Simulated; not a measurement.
# How the atoms sit in Th₂N₂Te

Th₂N₂Te, tetragonal, space group I4/mmm (No. 139), a = 4.060 Å and c = 12.912 Å. The picture shows the structure after relaxing cell and atoms with PBEsol.

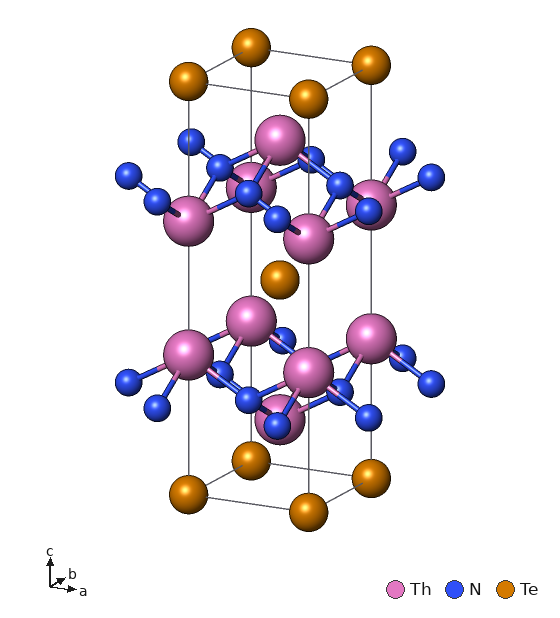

Thin lines mark the conventional cell. Atoms beyond the cell are drawn where they complete the neighbours of those inside.

Around each Th lie four N, 2.33 Å away. Each N is bound to four Th.

The conventional cell holds 2 formula units in 212.8 Å³, which makes a density of 9.67 g/cm³. The relaxed cell's volume is 2.4 % smaller than the measured one.

The run (cell relaxation, PBEsol, Th2TeN2, 5 atoms, k-mesh 9×9×9, cutoff 420 eV) took 2.9 min on 2 threads of Arm Neoverse N1, shared host.
